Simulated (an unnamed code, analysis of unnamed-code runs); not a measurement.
**Li2ZnCl4 (Fd-3m): La_Li, q = +1**

Wanted: the geometry of La_Li at charge +1 in Li2ZnCl4 (Fd-3m), and the states that it brings. We take a cell of 56 host atoms with 1 Li taken out and 1 La put in.

Calculated with the unnamed code; plane-wave PAW DFT, PBEsol; relaxation and single points of a defect supercell at fixed charge in a uniform background.

### Step 1. Set-up

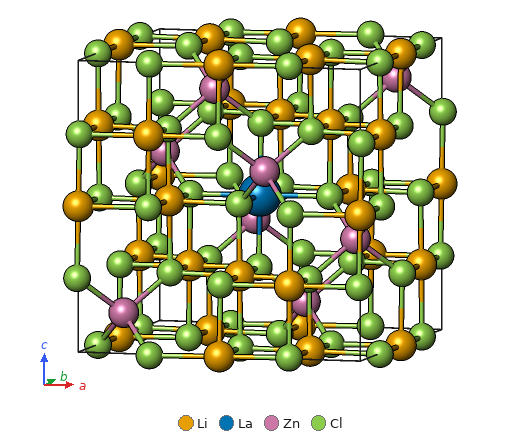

The cell as given, slightly off an axis (lithium orange, lanthanum blue, zinc pink, chlorine green). Some periodic images of atoms are drawn too.

The cell holds 56 atoms: 15 Li, 1 La, 8 Zn and 32 Cl. Cell: a = 10.232 Å, b = 10.232 Å, c = 10.232 Å, α = 90.0°, β = 90.0°, γ = 90.0°. It derives from Li2ZnCl4 (space group Fd-3m). Nearest the centre at fractional (0.625, 0.625, 0.625): La12 at 0.00 Å, Cl26 at 2.52 Å, Cl51 at 2.52 Å, Cl48 at 2.52 Å, Cl56 at 2.52 Å, Cl40 at 2.52 Å, Cl44 at 2.52 Å, Li1 at 3.62 Å. The cell carries charge +1.

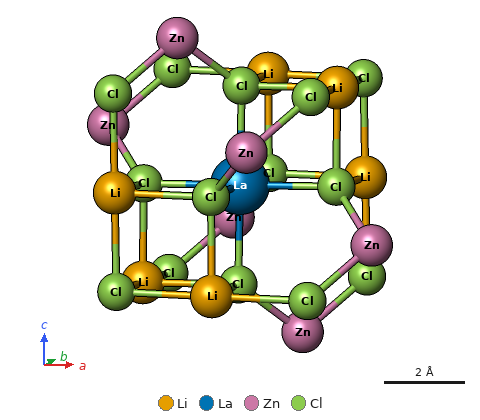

The atoms within 5 Å of the centre.

Known beforehand: the electronic dielectric constant, 3.24, and the static one, 8.04, from a response run on this crystal (DFPT, PBEsol) at that run's own cell.

The cell's shortest repeat is 10.2 Å.

Spin is on, and the cell's moment is fixed at 1 μB.

### Step 2. Relaxing the atoms, PBEsol

Each atom starts 0.05 Å or so off its site in a random direction: a symmetric start keeps its symmetry, and would miss off-centre moves and Jahn–Teller distortions. Forces are taken at the zone centre alone. The cell holds 1 electron fewer than the neutral one, with a uniform background that keeps it neutral on the whole. The electron count is odd, so at least one spin is unpaired; this run locks the moment at 1 μB.

File qp1_M1.relax_smeared/input.yaml:

```yaml
crystal:
  lattice:
    - [10.23227833, 0.0, 0.0]
    - [0.0, 10.23227833, 0.0]
    - [0.0, 0.0, 10.23227833]
  atoms:
    - { symbol: Li, position: [0.375, 0.375, 0.625] }
    - { symbol: Li, position: [0.375, 0.875, 0.125] }
    - { symbol: Li, position: [0.875, 0.375, 0.125] }
    - { symbol: Li, position: [0.875, 0.875, 0.625] }
    - { symbol: Li, position: [0.375, 0.125, 0.875] }
    - { symbol: Li, position: [0.375, 0.625, 0.375] }
    - { symbol: Li, position: [0.875, 0.125, 0.375] }
    - { symbol: Li, position: [0.875, 0.625, 0.875] }
    - { symbol: Li, position: [0.125, 0.125, 0.625] }
    - { symbol: Li, position: [0.125, 0.625, 0.125] }
    - { symbol: Li, position: [0.625, 0.125, 0.125] }
    - { symbol: Li, position: [0.625, 0.625, 0.625] }
    - { symbol: Li, position: [0.125, 0.375, 0.875] }
    - { symbol: Li, position: [0.125, 0.875, 0.375] }
    - { symbol: Li, position: [0.625, 0.375, 0.375] }
    - { symbol: Li, position: [0.625, 0.875, 0.875] }
    - { symbol: Zn, position: [0.0, 0.0, 0.0] }
    - { symbol: Zn, position: [0.0, 0.5, 0.5] }
    - { symbol: Zn, position: [0.5, 0.0, 0.5] }
    - { symbol: Zn, position: [0.5, 0.5, 0.0] }
    - { symbol: Zn, position: [0.25, 0.25, 0.25] }
    - { symbol: Zn, position: [0.25, 0.75, 0.75] }
    - { symbol: Zn, position: [0.75, 0.25, 0.75] }
    - { symbol: Zn, position: [0.75, 0.75, 0.25] }
    - { symbol: Cl, position: [0.37837204, 0.12162796, 0.12162796] }
    - { symbol: Cl, position: [0.37837204, 0.62162796, 0.62162796] }
    - { symbol: Cl, position: [0.87837204, 0.12162796, 0.62162796] }
    - { symbol: Cl, position: [0.87837204, 0.62162796, 0.12162796] }
    - { symbol: Cl, position: [0.37162796, 0.37162796, 0.87162796] }
    - { symbol: Cl, position: [0.37162796, 0.87162796, 0.37162796] }
    - { symbol: Cl, position: [0.87162796, 0.37162796, 0.37162796] }
    - { symbol: Cl, position: [0.87162796, 0.87162796, 0.87162796] }
    - { symbol: Cl, position: [0.37837204, 0.37837204, 0.37837204] }
    - { symbol: Cl, position: [0.37837204, 0.87837204, 0.87837204] }
    - { symbol: Cl, position: [0.87837204, 0.37837204, 0.87837204] }
    - { symbol: Cl, position: [0.87837204, 0.87837204, 0.37837204] }
    - { symbol: Cl, position: [0.37162796, 0.12837204, 0.62837204] }
    - { symbol: Cl, position: [0.37162796, 0.62837204, 0.12837204] }
    - { symbol: Cl, position: [0.87162796, 0.12837204, 0.12837204] }
    - { symbol: Cl, position: [0.87162796, 0.62837204, 0.62837204] }
    - { symbol: Cl, position: [0.12837204, 0.37162796, 0.62837204] }
    - { symbol: Cl, position: [0.12837204, 0.87162796, 0.12837204] }
    - { symbol: Cl, position: [0.62837204, 0.37162796, 0.12837204] }
    - { symbol: Cl, position: [0.62837204, 0.87162796, 0.62837204] }
    - { symbol: Cl, position: [0.12837204, 0.12837204, 0.87162796] }
    - { symbol: Cl, position: [0.12837204, 0.62837204, 0.37162796] }
    - { symbol: Cl, position: [0.62837204, 0.12837204, 0.37162796] }
    - { symbol: Cl, position: [0.62837204, 0.62837204, 0.87162796] }
    - { symbol: Cl, position: [0.12162796, 0.37837204, 0.12162796] }
    - { symbol: Cl, position: [0.12162796, 0.87837204, 0.62162796] }
    - { symbol: Cl, position: [0.62162796, 0.37837204, 0.62162796] }
    - { symbol: Cl, position: [0.62162796, 0.87837204, 0.12162796] }
    - { symbol: Cl, position: [0.12162796, 0.12162796, 0.37837204] }
    - { symbol: Cl, position: [0.12162796, 0.62162796, 0.87837204] }
    - { symbol: Cl, position: [0.62162796, 0.12162796, 0.87837204] }
    - { symbol: Cl, position: [0.62162796, 0.62162796, 0.37837204] }
  supercell: [1, 1, 1]
  defects: [{ substitution: { at: 11, symbol: La } }]
total_charge: 1
basis:
  ecutwfc: 420
  xc_grid: 2
hamiltonian:
  xc: pbesol
  pseudopotentials: { kind: paw, paw: { folder: soft_1 }, xc_functional: pbe }
kpoints:
  mp_grid: { grid: [1, 1, 1] }
magnetization:
  spin_polarized: true
  initial_magnetization: 1
  spin_locking: { lock_magnetization: hard }
scf:
  occupations: { method: fermi_dirac, width: 0.01 }
  max_iter: 80
output:
  forces: true
  charged_corrections: { epsilon: 3.24, static_epsilon: 8.04 }
relax:
  f_tol: 0.01
  max_steps: 80
  random_displacement: { amplitude: 0.05, seed: 8428 }
checkpoint:
  write: "../qp1_M1.relax_smeared.run"
  compress: false
  write_wavefunctions: true
  write_every: 100000
```

Started as:

```console
> dft run input.yaml --threads 4 --pin off --max-ram 7536MiB --backend cpu --events-out ev --progress --plain --runs-dir out
```

Numbers of over 12 decimals in the logs are rounded to 6 here.

Output:

```text
[... repeated set-up lines and file paths are left out, and long positions are rounded to six places ...]
Warning: where an SCF of this run starts from atoms to list the orders of its open shells, La (site 11, from 0) starts with 0.12 μB on its 4f shell, in the place of the 0.02 μB that the deck gives it: an open f shell starts with all that it can hold by Hund's [...]
Engine: dft, aarch64-unknown-linux-gnu
Pseudopotentials: kind: paw
Pseudopotential: Li, paw, valence charge 3, recommended cutoff 420 eV (normal), soft_1/Li.paw
Pseudopotential: La, paw, valence charge 11, recommended cutoff 420 eV (normal), soft_1/La.paw
Pseudopotential: Zn, paw, valence charge 12, recommended cutoff 420 eV (normal), soft_1/Zn.paw
Pseudopotential: Cl, paw, valence charge 7, recommended cutoff 420 eV (normal), soft_1/Cl.paw
Functional definition: PBEsol
  exchange = pbesol_x
  correlation = pbesol_c
Crystal: 56 atoms, lattice volume = 1071.315 Å³
Basis set: ecut = 420 eV, 20863 PW (Γ), exchange–correlation on 144×144×144 points (8 copies of the dense FFT grid, shifted against one another)
Bands: 244, of which v1, the nominal top of the filled ones, is band 188 counted from 1 (187 counted from 0)
Symmetry: 1 space group operations
k-points: 1
Non-local potential: Li, projectors of the file, l = 0: 3, l = 1: 2, l = 2: 1
Non-local potential: La, projectors of the file, l = 0: 3, l = 1: 2, l = 2: 2, l = 3: 3
Non-local potential: Zn, projectors of the file, l = 0: 2, l = 1: 2, l = 2: 3, l = 3: 1
Non-local potential: Cl, projectors of the file, l = 0: 2, l = 1: 2, l = 2: 1
PAW form: soft (Blöchl's): semilocal exchange-correlation on the pseudo side does not see the compensation charge
PAW frozen core: La, regenerated for the run's functional, and the local potential with it (the file was generated under x = pbe(κ = 0.804, μ = 0.219515), c = pbe(β = 0.066725))
PAW frozen core: Zn, regenerated for the run's functional, and the local potential with it (the file was generated under x = pbe(κ = 0.804, μ = 0.219515), c = pbe(β = 0.066725))
PAW frozen core: Cl, regenerated for the run's functional, and the local potential with it (the file was generated under x = pbe(κ = 0.804, μ = 0.219515), c = pbe(β = 0.066725))
PAW one-centre angular grid: Li, 110 points (default); XC on 64 Gauss nodes
PAW one-centre angular grid: La, 590 points (default); XC on 64 Gauss nodes
PAW one-centre angular grid: Zn, 590 points (default); XC on 64 Gauss nodes
PAW one-centre angular grid: Cl, 110 points (default); XC on 64 Gauss nodes
Initial density: superposition of atomic densities (chi_scale 0.1, normalization cell, long waves kept (reshape's long-wave potential 0.25 eV rms))
Starting moments: Σ|m| = 1 μB on 56 of 56 sites
Initial wavefunctions: pseudopotential atomic-orbital guess
Functional: x = pbesol(κ = 0.804, μ = 0.123457), c = pbesol(β = 0.046)
SCF iter   1: F=—  HF=-69529.673462 eV  |F-HF|=—  |Δ(HF+E_count)|=         —  Δρ=1.52e-1 (↑1.51e-1 ↓1.52e-1)  dr2=1.91e3  dr2_m=5.16e-2  M=1.000 μB ∫|m|=1.870 μB  β_m=0.30  ethr=3.10e-3  ⟨swp⟩=8.0  Hψ=2458  notcnv=0  defer=58
preconditioner: auto → Kerker (q_TF=auto, 2.290 Å⁻¹)  [metal: Δε(μ)=0.004 eV  Ē_g=12.459 eV  σ=0.010 eV  W_gap=0.11  n_scr=202 (ndim 8)  ℏωp=21.0 eV  f_vac=0.000  D(μ)=216.17/eV (n_scr^D=3910)]
spin=Collinear: Kerker preconditioning applied to the charge; magnetization (m = ρ↑ − ρ↓) channel mixes plain (no charge-response kernel on spin).
SCF iter   2: F=—  HF=-69510.469535 eV  |F-HF|=—  |Δ(HF+E_count)|=    1.92e1  Δρ=4.33e-2 (↑4.33e-2 ↓4.17e-2)  dr2=7.17e1  dr2_m=2.34e-2  M=1.000 μB ∫|m|=1.018 μB  β_m=0.27  ethr=3.10e-3  ⟨swp⟩=8.0  Hψ=1702  notcnv=0  defer=90
SCF iter   3: F=—  HF=-69500.302447 eV  |F-HF|=—  |Δ(HF+E_count)|=    1.02e1  Δρ=3.20e-2 (↑3.20e-2 ↓3.07e-2)  dr2=4.22e1  dr2_m=1.43e-2  M=1.000 μB ∫|m|=1.019 μB  β_m=0.64  ethr=3.10e-3  ⟨swp⟩=3.0  Hψ=935  notcnv=0  defer=98
SCF iter   4: F=—  HF=-69491.119254 eV  |F-HF|=—  |Δ(HF+E_count)|=    9.18e0  Δρ=1.24e-2 (↑1.24e-2 ↓1.20e-2)  dr2=1.07e1  dr2_m=1.50e-3  M=1.000 μB ∫|m|=1.049 μB  β_m=0.66  ethr=3.10e-3  ⟨swp⟩=4.0  Hψ=1222  notcnv=0  defer=98
SCF iter   5: F=—  HF=-69489.859705 eV  |F-HF|=—  |Δ(HF+E_count)|=    1.26e0  Δρ=9.44e-3 (↑9.44e-3 ↓9.20e-3)  dr2=6.32e0  dr2_m=7.25e-4  M=1.000 μB ∫|m|=1.064 μB  β_m=0.70  ethr=2.86e-3  ⟨swp⟩=2.0  Hψ=885  notcnv=0  defer=98
SCF iter   6: F=—  HF=-69488.816744 eV  |F-HF|=—  |Δ(HF+E_count)|=    1.04e0  Δρ=6.36e-3 (↑6.36e-3 ↓6.28e-3)  dr2=3.18e0  dr2_m=4.29e-4  M=1.000 μB ∫|m|=1.079 μB  β_m=0.72  ethr=1.68e-3  ⟨swp⟩=4.0  Hψ=862  notcnv=0  defer=98
SCF iter   7: F=—  HF=-69488.188539 eV  |F-HF|=—  |Δ(HF+E_count)|=         —  Δρ=4.55e-3 (↑4.55e-3 ↓4.50e-3)  dr2=1.61e0  dr2_m=4.23e-4  M=1.000 μB ∫|m|=1.086 μB  β_m=0.72  ethr=8.47e-4  ⟨swp⟩=5.0  Hψ=1226  notcnv=0  defer=98
SCF iter   8: F=—  HF=-69487.924222 eV  |F-HF|=—  |Δ(HF+E_count)|=   2.64e-1  Δρ=3.47e-3 (↑3.47e-3 ↓3.44e-3)  dr2=9.38e-1  dr2_m=3.29e-4  M=1.000 μB ∫|m|=1.089 μB  β_m=0.30  ethr=4.30e-4  ⟨swp⟩=3.0  Hψ=852  notcnv=0  defer=98
SCF iter   9: F=—  HF=-69487.736087 eV  |F-HF|=—  |Δ(HF+E_count)|=   1.88e-1  Δρ=2.48e-3 (↑2.48e-3 ↓2.43e-3)  dr2=4.43e-1  dr2_m=3.48e-4  M=1.000 μB ∫|m|=1.089 μB  β_m=0.13  ethr=2.50e-4  ⟨swp⟩=3.5  Hψ=860  notcnv=0  defer=98
SCF iter  10: F=—  HF=-69487.598870 eV  |F-HF|=—  |Δ(HF+E_count)|=   1.37e-1  Δρ=1.05e-3 (↑1.05e-3 ↓1.02e-3)  dr2=6.61e-2  dr2_m=4.30e-4  M=1.000 μB ∫|m|=1.092 μB  β_m=0.77  ethr=1.18e-4  ⟨swp⟩=5.0  Hψ=1157  notcnv=0  defer=102
SCF iter  11: F=—  HF=-69487.578411 eV  |F-HF|=—  |Δ(HF+E_count)|=   2.05e-2  Δρ=3.07e-4 (↑3.07e-4 ↓2.28e-4)  dr2=2.56e-3  dr2_m=1.22e-4  M=1.000 μB ∫|m|=1.094 μB  β_m=0.83  ethr=1.76e-5  ⟨swp⟩=6.0  Hψ=915  notcnv=0  defer=100
SCF iter  12: F=—  HF=-69487.578102 eV  |F-HF|=—  |Δ(HF+E_count)|=   3.08e-4  Δρ=8.33e-5 (↑8.33e-5 ↓8.25e-5)  dr2=2.58e-4  dr2_m=4.01e-6  M=1.000 μB ∫|m|=1.093 μB  β_m=0.87  ethr=6.84e-7  ⟨swp⟩=4.0  Hψ=857  notcnv=0  defer=100
SCF iter  13: F=—  HF=-69487.578085 eV  |F-HF|=—  |Δ(HF+E_count)|=   1.71e-5  Δρ=2.03e-5 (↑2.03e-5 ↓2.02e-5)  dr2=1.49e-5  dr2_m=1.15e-7  M=1.000 μB ∫|m|=1.093 μB  β_m=0.88  ethr=6.88e-8  ⟨swp⟩=2.0  Hψ=846  notcnv=0  defer=100
SCF iter  14: F=—  HF=-69487.578091 eV  |F-HF|=—  |Δ(HF+E_count)|=   5.81e-6  Δρ=2.13e-5 (↑2.13e-5 ↓2.10e-5)  dr2=1.04e-5  dr2_m=7.62e-9  M=1.000 μB ∫|m|=1.093 μB  β_m=0.67  ethr=3.96e-9  ⟨swp⟩=2.0  Hψ=833  notcnv=0  defer=100
SCF iter  15: F=-69487.578086 eV  HF=-69487.578086 eV  |F-HF|=1.28e-7  |Δ(HF+E_count)|=   4.86e-6  Δρ=2.63e-6 (↑2.63e-6 ↓2.61e-6)  dr2=3.19e-7  dr2_m=5.55e-9  M=1.000 μB ∫|m|=1.093 μB  ethr=6.67e-10  ⟨swp⟩=3.0  Hψ=1626  notcnv=0
SCF 1 converged in 15 iterations: F = -69487.578086 eV  dr2 = 3.19e-7
  greatest PAW one-centre occupation: 1.000 electrons in one spin orbital (limit 2), on the Li atom at site 0 (counted from 0), in its partial waves of l = 0
relax step   1: F+E_penalty+E_count = -69487.57808626 eV  Δ(F+E_penalty+E_count) = +0.000e0 eV  max|allowed force component| = 3.543e0 eV/Å  Δτ_max = 0.0000 Å  (15 SCF iters, dr2 threshold 2.50e-6 eV, accepted)
[... the SCF cycles and remarks between the steps are left out from here to the last step ...]
relax step   2: F+E_penalty+E_count = -69489.50625784 eV  Δ(F+E_penalty+E_count) = -1.928e0 eV  max|allowed force component| = 6.456e-1 eV/Å  Δτ_max = 0.1983 Å  (7 SCF iters, dr2 threshold 1.00e-4 eV, accepted)
relax step   3: F+E_penalty+E_count = -69489.94013804 eV  Δ(F+E_penalty+E_count) = -4.339e-1 eV  max|allowed force component| = 2.652e-1 eV/Å  Δτ_max = 0.1039 Å  (7 SCF iters, dr2 threshold 2.60e-5 eV, accepted)
relax step   4: F+E_penalty+E_count = -69490.03404000 eV  Δ(F+E_penalty+E_count) = -9.390e-2 eV  max|allowed force component| = 5.047e-2 eV/Å  Δτ_max = 0.1114 Å  (7 SCF iters, dr2 threshold 4.39e-6 eV, accepted)
relax step   5: F+E_penalty+E_count = -69490.04366461 eV  Δ(F+E_penalty+E_count) = -9.625e-3 eV  max|allowed force component| = 1.073e-2 eV/Å  Δτ_max = 0.0287 Å  (7 SCF iters, dr2 threshold 1.59e-7 eV, accepted)
SCF iter   1: F=—  HF=-69490.043542 eV  |F-HF|=—  |Δ(HF+E_count)|=         —  Δρ=2.63e-4 (↑2.42e-4 ↓2.63e-4)  dr2=1.55e-3  dr2_m=2.30e-6  M=1.000 μB ∫|m|=1.096 μB  β_m=0.65  ethr=3.72e-6  ⟨swp⟩=5.5  Hψ=1258  notcnv=0  defer=93
SCF iter   2: F=—  HF=-69490.044037 eV  |F-HF|=—  |Δ(HF+E_count)|=   4.96e-4  Δρ=9.84e-5 (↑8.99e-5 ↓9.84e-5)  dr2=1.89e-4  dr2_m=4.34e-7  M=1.000 μB ∫|m|=1.096 μB  β_m=0.64  ethr=4.13e-7  ⟨swp⟩=2.0  Hψ=756  notcnv=0  defer=93
SCF iter   3: F=—  HF=-69490.043996 eV  |F-HF|=—  |Δ(HF+E_count)|=   4.08e-5  Δρ=1.48e-5 (↑1.38e-5 ↓1.48e-5)  dr2=8.69e-6  dr2_m=1.86e-8  M=1.000 μB ∫|m|=1.096 μB  β_m=0.79  ethr=5.04e-8  ⟨swp⟩=2.0  Hψ=732  notcnv=0  defer=93
SCF iter   4: F=—  HF=-69490.043999 eV  |F-HF|=—  |Δ(HF+E_count)|=   2.77e-6  Δρ=1.41e-5 (↑1.41e-5 ↓1.40e-5)  dr2=4.65e-6  dr2_m=1.76e-9  M=1.000 μB ∫|m|=1.096 μB  β_m=0.64  ethr=2.32e-9  ⟨swp⟩=2.0  Hψ=762  notcnv=0  defer=93
SCF iter   5: F=—  HF=-69490.043997 eV  |F-HF|=—  |Δ(HF+E_count)|=   2.14e-6  Δρ=2.37e-6 (↑2.37e-6 ↓2.23e-6)  dr2=3.14e-7  dr2_m=6.28e-10  M=1.000 μB ∫|m|=1.096 μB  β_m=0.71  ethr=1.24e-9  ⟨swp⟩=2.0  Hψ=760  notcnv=0  defer=93
SCF iter   6: F=-69490.043997 eV  HF=-69490.043997 eV  |F-HF|=1.06e-8  |Δ(HF+E_count)|=   4.22e-9  Δρ=8.24e-7 (↑8.14e-7 ↓8.24e-7)  dr2=4.10e-8  dr2_m=1.40e-10  M=1.000 μB ∫|m|=1.096 μB  ethr=2.67e-11  ⟨swp⟩=2.0  Hψ=1728  notcnv=0
SCF 6 converged in 6 iterations: F = -69490.043997 eV  dr2 = 4.10e-8
relax step   6: F+E_penalty+E_count = -69490.04399712 eV  Δ(F+E_penalty+E_count) = -3.325e-4 eV  max|allowed force component| = 2.683e-3 eV/Å  Δτ_max = 0.0083 Å  (6 SCF iters, accepted)
NSCF: frozen V_eff on 1 k-points
the band table was solved once a step of the walk had ended and its energy, with any forces and stress, was formed, with the checks that follow a solve (2490 applications of the Hamiltonian). They found nothing against the state; [...]
SCF converged after 6 iterations
Stability checked in part: among states of this total moment the steps that led to this state did not find it unstable. No probe was made; neither looks for a lower state of another moment (fixed_total_moment; see scf.lower_state_search)
Magnetization: 1.0000 μB (188.0000 up, 187.0000 down)
Absolute magnetization: 1.1052 μB (∫|ρ↑−ρ↓|, with the PAW one-centre terms)
Spin contamination: 0.0009 ħ² per cell (⟨S²⟩ above its minimum at these occupations)
Per-site moments (μB) at R_I (Å): [(0.00207204, 0.992756), (0.00156899, 1.027066), (0.00156902, 1.027148), [... 53 left out ...]
Free energy (F): -69490.043997 eV
Harris-Foulkes:  -69490.043997 eV  (|F-HF|=1.06e-8)
Internal energy: -69490.043997 eV  (E = F + TS)
E sigma→0 (E₀):  -69490.043997 eV
Entropy (-TS):   -0.000000 eV (-0.000 meV/atom)
Fermi energy:    6.502630 (↑ 6.564274, ↓ 4.604847) eV
--- Per-component energies (eV) ---
  E_band       = -1992.455164
  E_kinetic    = 6500.133361
  E_local      = -28028.088204  (includes V_loc(G=0)·N_el)
  E_nonlocal   = 7399.690084
  E_hartree    = 10188.474667
  E_xc         = -4298.657315
  E_vxc        = -4438.709799  (∫ρ·V_xc dr)
  E_paw        = -41095.279812  (= ΣΔE_a)
  E_vpaw       = -3802.436054  (= ΣTr[D̂ρ^β])
  E_aug_tail   = 0.005316  (compensation charges beyond the density's cutoff)
  E_ewald      = -20165.379807
  E_core_change = 9.057713  (= ΣΔE_core)
  E_smearing   = -0.000000  (= −TS)
  E_closure    = 0.000000  (closes the sum)
  E_deformation_potential = 11.253824  (in the stress; not in F)
  Σ components = -69490.043997   (vs F -69490.043997, Δ=0.00e0)
--- Forces (eV/Å), atoms counted from 1 ---
  atom   1  Li    -0.00032302     0.00034876    -0.00128391
  atom   2  Li     0.00064715     0.00040220     0.00021082
  [... 3 atoms left out ...]
  atom   6  Li     0.00002193    -0.00041270     0.00088073
  [... 5 atoms left out ...]
  atom  12  La    -0.00070069     0.00030358    -0.00003751
  [... 2 atoms left out ...]
  atom  15  Li    -0.00073310     0.00017132    -0.00017659
  [... 10 atoms left out ...]
  atom  26  Cl     0.00099165    -0.00034873    -0.00032896
  [... 13 atoms left out ...]
  atom  40  Cl    -0.00136045     0.00053510     0.00033413
  [... 3 atoms left out ...]
  atom  44  Cl     0.00021055    -0.00023352     0.00035063
  [... 3 atoms left out ...]
  atom  48  Cl     0.00017031     0.00109262    -0.00061610
  [... 2 atoms left out ...]
  atom  51  Cl    -0.00000727     0.00000909    -0.00072151
  [... 4 atoms left out ...]
  atom  56  Cl    -0.00026645    -0.00075777     0.00078211
  max |Σ_I F_I| component: 2.44e-5 eV/Å
--- Charged-cell corrections in eV (Makov–Payne, q = +1.000 e, ε = 8.040) ---
  F (periodic)     = -69490.043997  (uncorrected; the corrections below are reported, never added to it)
  E_corr1          = +0.248312  (monopole, q²α_M/2εL)
  F Makov-Payne    = -69489.795685  (F + E_corr1; no measured alignment; for a localised charge, not one spread in a band: unchecked)
  no potential alignment in this run, which stands beside a crystal: run the host's input off dft write-host-input, and read the two finished runs by dft place-levels (neither reads a slab, a wire or a sheet, whose cell leaves a vacuum)
--- Band table (eV) ---
  k-point 0 ↑: bands = ["-40.2300", "-40.2299", "-40.2294", "-40.2292", [... 236 left out ...] "12.0646", "12.0647", "12.0931", "12.1125"]
  k-point 0 ↓: bands = ["-40.2274", "-40.2273", "-40.2268", "-40.2267", [... 236 left out ...] "12.0902", "12.0904", "12.1188", "12.1574"]
--- Relaxed structure (6 steps of the walk, 6 accepted, 0 SCFs on fresh bases) ---
  F+E_penalty+E_count = -69490.04399712 eV   max|allowed force component| = 2.683e-3 eV/Å
  atoms:
    - { symbol: Li, position: [0.363745, 0.362488, 0.618561] }
    - { symbol: Li, position: [0.372135, 0.877714, 0.125666] }
    [... 3 atoms left out ...]
    - { symbol: Li, position: [0.363690, 0.617089, 0.363727] }
    [... 5 atoms left out ...]
    - { symbol: La, position: [0.625636, 0.624376, 0.625595] }
    [... 2 atoms left out ...]
    - { symbol: Li, position: [0.618350, 0.362433, 0.363810] }
    [... 10 atoms left out ...]
    - { symbol: Cl, position: [0.356538, 0.620562, 0.621900] }
    [... 13 atoms left out ...]
    - { symbol: Cl, position: [0.894711, 0.628125, 0.629458] }
    [... 3 atoms left out ...]
    - { symbol: Cl, position: [0.629353, 0.893447, 0.629448] }
    [... 3 atoms left out ...]
    - { symbol: Cl, position: [0.629364, 0.628078, 0.894683] }
    [... 2 atoms left out ...]
    - { symbol: Cl, position: [0.621743, 0.355295, 0.621893] }
    [... 4 atoms left out ...]
    - { symbol: Cl, position: [0.621775, 0.620555, 0.356525] }
```

The job ended after 1.7 min (4 threads of Arm Neoverse V1, shared host; peak memory 1.8 GiB).

(Continued in part 2 of 2.)

[Logs are printed without paths, hosts, clocks, repeated set-up lines and the standing remarks that a program may print on its own settings, such as how far it seeks lower states.]

[Hosts, paths, dates, database ids (printed as entryN), source tags and the programs' standing remarks are cut or masked in the printed files.]

[A defect's name tells the site on which it was built; relaxed atoms can leave that site.]

[For some hosts the program warned that the k-mesh of the response run may be too coarse for force constants and the static dielectric constant; such warnings are not shown here.]
